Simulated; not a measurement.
# GaN (F-43m): V_N-Pt_Ga, q = +2, part 2 of 2

How does the lattice of GaN (F-43m) respond to V_N-Pt_Ga at charge +2, and which states lie at the filling edge? The model is a cell of 54 host atoms with 1 site emptied and Pt put on another atom's site.

Plane-wave PAW DFT, r2SCAN; relaxation and single points of a defect supercell at fixed charge in a uniform background.

So far: The structure; Geometry, r2SCAN.

## Step 2: Geometry, r2SCAN (continued)

Level of this step: plane-wave PAW DFT, r2SCAN; relaxation of all atoms of a defect supercell at fixed charge in a uniform background; PAW set soft_1.

The steps of the relaxation:

| step | energy less that of the first step (eV) | largest force component (eV/Å) |
| --- | --- | --- |
| 1 | 0.0000 | 1.8944 |
| 2 | -1.3989 | 0.8601 |
| 3 | -1.7615 | 0.1943 |
| 4 | -1.7704 | 0.1003 |
| 5 | -1.7852 | 0.1367 |
| 6 | -1.7894 | 0.3625 |
| 7 | -1.8083 | 0.2578 |
| 8 | -1.7827 | 0.5092 |
| 9 | -1.8207 | 0.0433 |
| 10 | -1.8222 | 0.0324 |
| 11 | -1.8232 | 0.0224 |
| 12 | -1.8239 | 0.0133 |

Relaxation step 8 was tried and not accepted.

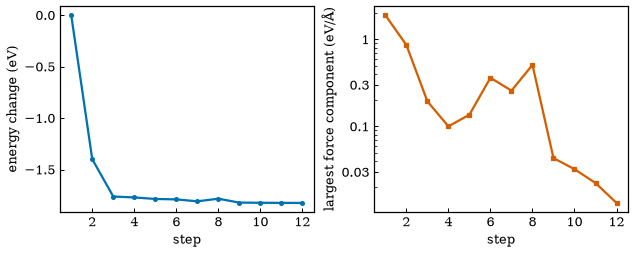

Energy and largest force along the relaxation.

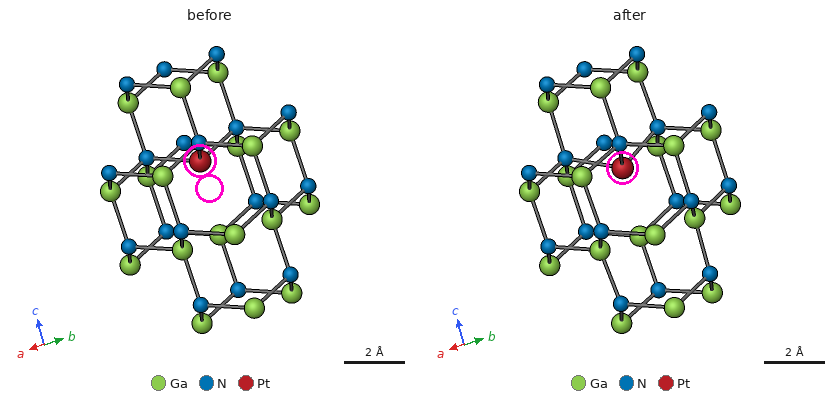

Before and after: the atoms that start within 5 Å of the centre. Pt28, which moves most, is ringed if it is among them. A ring with no atom in it marks the empty centre.

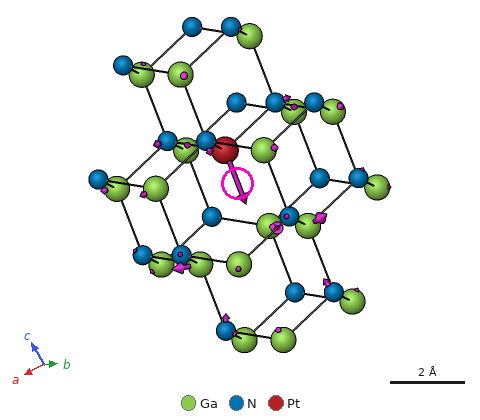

Displacements in the relaxation from the typed sites near the centre, exaggerated, the mean shift taken out; the longest in the cell stands for 0.24 Å. A ring marks the centre wherever it is empty.

The atoms that moved most (Å, from the sites as typed, ahead of the random displacement, the mean shift of all atoms taken out):

| atom | dx | dy | dz | length |
| --- | --- | --- | --- | --- |
| Pt28 | -0.140 | -0.140 | 0.136 | 0.240 |
| Ga27 | -0.092 | -0.092 | -0.109 | 0.170 |
| Ga44 | -0.028 | 0.096 | 0.029 | 0.104 |
| Ga32 | 0.096 | -0.027 | 0.028 | 0.103 |
| N31 | 0.010 | 0.032 | -0.035 | 0.048 |
| N43 | 0.031 | 0.010 | -0.035 | 0.048 |
| N24 | -0.036 | 0.026 | -0.009 | 0.045 |
| N12 | 0.026 | -0.035 | -0.008 | 0.044 |

The largest force component ends at 0.0133 eV/Å, within the tolerance of 0.02 eV/Å. The energy fell by 1.82 eV, counted from the randomly displaced start.

Neighbours of the ideal centre at the end:

| atom | distance (Å) |
| --- | --- |
| Pt28 | 0.740 |
| N29 | 2.444 |
| N24 | 2.485 |
| N12 | 2.488 |
| Ga44 | 2.508 |
| Ga32 | 2.511 |
| Ga27 | 2.598 |
| N22 | 3.320 |
| N10 | 3.322 |
| N39 | 3.330 |
| N16 | 3.336 |
| N45 | 3.338 |
| N33 | 3.342 |
| Ga23 | 3.350 |
| Ga11 | 3.353 |
| Ga40 | 3.359 |

## Step 3: Single point on the relaxed structure

This run also reports how far each state near the gap is spread.

Contents of qp2.point/input.yaml:

```yaml
crystal:
  checkpoint: "../qp2.relax.run"
  host: checkpoint
total_charge: 2
basis:
  ecutwfc: 500
  xc_grid: 2
hamiltonian:
  xc: r2scan
  pseudopotentials: { kind: paw, paw: { folder: soft_1 } }
kpoints:
  mp_grid: { grid: [2, 2, 2], shift: [0.5, 0.5, 0.5] }
scf:
  occupations: { method: fixed }
  max_iter: 80
output:
  forces: true
  eigenvalues: true
  charged_corrections:
    epsilon: 6.0
    static_epsilon: 10.56
    defect_position: [0.375, 0.375, 0.541667]
  eigenstates: { localisation: true }
  populations: true
checkpoint:
  read: "../qp2.relax.run"
  write: "../qp2.point.run"
  compress: false
  write_wavefunctions: false
  write_every: 100000
```

Command:

```console
dft run input.yaml --threads 4 --pin off --max-ram 15073MiB --backend cpu --events-out ev --progress --plain --runs-dir out
```

Numbers of over 12 decimals in the logs are rounded to 6 here.

The log of the run:

```text
[...]
crystal.checkpoint: the structure is that of <dir>, a `relax` run, at its step 12: its result, under r2scan at a charge of 2 e; 53 atoms read, 0 with a starting moment; crystal.structure_sha256 for this input is
[...]
Crystal: 53 atoms, lattice volume = 614.353 Å³
Basis set: ecut = 500 eV, 15593 PW (Γ), exchange–correlation on 144×144×144 points (8 copies of the dense FFT grid, shifted against one another)
Bands: 295, of which v1, the nominal top of the filled ones, is band 242 counted from 1 (241 counted from 0)
Symmetry: 1 space group operations
[...]
k-points: 4 of 8 (time reversal used)
[...]
Stability of the state it starts from, as read at its close in the unpolarized treatment: not read negative (Ritz values of 1 − χ₀K, real part plus size of imaginary part, from 0.94 to 1.1, by its mixing steps under no symmetry)
[...]
SCF iter   1: F=—  HF=-121139.506583 eV  |F-HF|=—  |Δ(HF+E_count)|=         —  Δρ=5.03e-7  dr2=1.84e-9  dr2_τ=1.93e-10  ethr=1.20e-12  ⟨swp⟩=3.0  Hψ=2922  notcnv=0
[...]
SCF iter   2: F=-121139.506583 eV  HF=-121139.506583 eV  |F-HF|=1.89e-10  |Δ(HF+E_count)|=  3.64e-10  Δρ=3.20e-7  dr2=7.78e-10  dr2_τ=2.07e-11  ethr=1.00e-12  ⟨swp⟩=2.0  Hψ=2164  notcnv=0
SCF 1 converged in 2 iterations: F = -121139.506583 eV  dr2 = 7.78e-10
[...]
SCF converged after 2 iterations
Free energy (F): -121139.506583 eV
[...]
Internal energy: -121139.506583 eV  (E = F + TS)
E sigma→0 (E₀):  -121139.506583 eV
Fermi energy:    10.275859 eV
[...]
--- Forces (eV/Å), atoms counted from 1 ---
  atom   1  Ga    -0.00204657     0.00009209     0.00110347
  atom   2  N     -0.00059566    -0.00014593     0.00044809
  [... 7 atoms left out ...]
  atom  10  N     -0.00102529     0.00305198     0.00691474
  [... 1 atom left out ...]
  atom  12  N     -0.00765878    -0.00205321    -0.00498024
  [... 9 atoms left out ...]
  atom  22  N      0.00404417     0.00036980     0.00715383
  [... 1 atom left out ...]
  atom  24  N      0.00443450    -0.01019837     0.00054161
  [... 2 atoms left out ...]
  atom  27  Ga    -0.00545221    -0.00810287    -0.00965340
  atom  28  Pt     0.00124483     0.00388798    -0.00853671
  atom  29  N     -0.00244714     0.00167121     0.01327419
  [... 2 atoms left out ...]
  atom  32  Ga     0.00656598    -0.00134908     0.00288447
  [... 6 atoms left out ...]
  atom  39  N     -0.00133882    -0.00456497     0.00080587
  [... 4 atoms left out ...]
  atom  44  Ga    -0.00013766     0.00588382     0.00297801
  [... 9 atoms left out ...]
  max |Σ_I F_I| component: 6.20e-3 eV/Å
--- Charged-cell corrections in eV (Makov–Payne, q = +2.000 e, ε = 6.000 of the electrons, 10.560 with the ions) ---
[...]
E_corr1          = +1.630788  (monopole, q²α_M/2εL)
  F Makov-Payne    = n/a  (the rows are of the electrons' constant alone; dft place-levels tells what screens the charge)
[...]
--- Band table (eV) ---
[...]
[... further k-points left out ...]
--- Löwdin populations: 53 sites ---
  site symbol       q [e]
     0     Ga     12.1339
     1      N      5.7865
  [... 7 atoms left out ...]
     9      N      5.7719
  [... 1 atom left out ...]
    11      N      5.7063
  [... 9 atoms left out ...]
    21      N      5.7719
  [... 1 atom left out ...]
    23      N      5.7070
  [... 2 atoms left out ...]
    26     Ga     12.2380
    27     Pt     17.0512
    28      N      5.6693
  [... 2 atoms left out ...]
    31     Ga     12.2937
  [... 6 atoms left out ...]
    38      N      5.7730
  [... 4 atoms left out ...]
    43     Ga     12.2933
  [... 9 atoms left out ...]
  spilling = 0.001733 (of n_electrons = 484.000000)
```

The job ended after 49 s (4 threads of Arm Neoverse V2, shared host; peak memory 4.3 GiB; 3.2 min of CPU time).

States next to the filling edge at the first k-point, on the run's own zero (eigenstates.tsv). The participation number counts the atoms that a state is spread over, of 53; bands count from 0.

| spin | band | energy (eV) | occupation | participation | largest share on | share |
| --- | --- | --- | --- | --- | --- | --- |
| both | 236 | 8.930 | 2.00 | 20.6 | Pt28 | 0.14 |
| both | 237 | 9.049 | 2.00 | 30.6 | Pt28 | 0.07 |
| both | 238 | 9.053 | 2.00 | 22.4 | Pt28 | 0.13 |
| both | 239 | 9.420 | 2.00 | 28.7 | N49 | 0.06 |
| both | 240 | 9.456 | 2.00 | 32.0 | N4 | 0.05 |
| both | 241 | 9.889 | 2.00 | 9.7 | Pt28 | 0.26 |
| both | 242 | 10.381 | 0.00 | 5.4 | Pt28 | 0.37 |
| both | 243 | 10.448 | 0.00 | 5.7 | Pt28 | 0.35 |
| both | 244 | 12.617 | 0.00 | 49.2 | Ga27 | 0.05 |
| both | 245 | 13.544 | 0.00 | 14.9 | Ga27 | 0.20 |
| both | 246 | 13.857 | 0.00 | 12.6 | Ga44 | 0.17 |

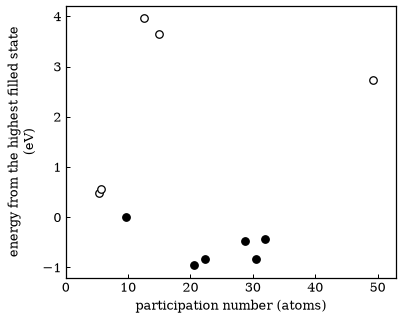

States next to the filling edge at the first k-point: energy against spread. Filled marks are occupied, open marks empty.

Under r2SCAN at the first k-point of a 2×2×2 shifted mesh, the highest filled state is spread over 10 of 53 atoms, and the lowest empty one, 0.49 eV above it, is spread over 5 of 53 atoms.

Valence electrons by atom (Löwdin), nearest atoms first, with the excess over far atoms of the same element, which can also hold differences between inequivalent host sites (the log counts sites from 0):

| atom | distance from the centre (Å) | electrons | excess |
| --- | --- | --- | --- |
| Pt28 | 0.74 | 17.051 | - |
| N29 | 2.44 | 5.669 | -0.116 |
| N24 | 2.49 | 5.707 | -0.078 |
| N12 | 2.49 | 5.706 | -0.079 |
| Ga44 | 2.51 | 12.293 | 0.157 |
| Ga32 | 2.51 | 12.294 | 0.157 |
| Ga27 | 2.60 | 12.238 | 0.102 |
| N22 | 3.32 | 5.772 | -0.013 |

From the caveats of place-levels on the r2SCAN run of this state at a 2×2×2 shifted mesh, each cut to its opening words:

- charge +2: how wide its charge is, is not read beside other atoms or cores, and a band state would take no correction
- charge +2: its alignment with the host at atomic sites is doubtful: the mean over the far sites moves by -0.0526 eV from their farther parts to their nearer, more than [...]
- charge +2: its displacements don't fall off away from the defect: farther atoms stand 0.011 Å off the host's places

## Step 4: Outcome

```
charge                                                                 : +2
total moment                                                           : none, the run has no spin polarisation
energy over the lowest state of this charge, uncorrected               : 0.13 eV
energy gained in the first finished relaxation of this state as set up : 1.82 eV, from the randomly displaced start
largest displacement from the ideal sites                              : 0.24 Å
atoms nearest to the centre                                            : Pt 0.74, N 2.44, N 2.49, N 2.49, Ga 2.51, Ga 2.51 Å
highest filled state at the first k-point                              : spread over 10 of 53 atoms
lowest empty state at the first k-point                                : 0.49 eV above it, spread over 5 of 53 atoms
```

**Reading.** At charge +2 the cell relaxes by 1.82 eV from its start (a figure that depends in part on that start) in its first finished relaxation; after the last one (r2SCAN) atoms stand up to 0.24 Å from the ideal sites; at the first k-point the highest filled state is spread over 10 of 53 atoms and the lowest empty one lies 0.49 eV above it. place-levels (r2SCAN) holds charge +2 at 2 μB (lowest) and 0 μB (0.12 eV over the lowest), and puts (+3/+2) at -0.15 eV and (+2/+1) at -0.15 eV above the valence top, with a gap of 2.17 eV. Another run of this charge, with another spin or start, lies 0.13 eV lower under r2SCAN at a 2×2×2 shifted mesh, a margin that sampling or further relaxation can turn. The energy fell by 1.824 eV from the randomly displaced start; against the sites as typed, Pt28 ends farthest off, by 0.24 Å, once the mean shift is taken out. Keep in mind: r2SCAN makes the gap too small and tends to spread out bound carriers; spin–orbit coupling, which can matter with heavy atoms, is left out.

[Logs are printed without paths, hosts, clocks, repeated set-up lines and the standing remarks that a program may print on its own settings, such as how far it seeks lower states.]

[Hosts, paths, dates, database ids (printed as entryN), source tags and the programs' standing remarks are cut or masked in the printed files.]

[A defect's name tells the site on which it was built; relaxed atoms can leave that site.]

[For some hosts the program warned that the k-mesh of the response run may be too coarse for force constants and the static dielectric constant; such warnings are not shown here.]
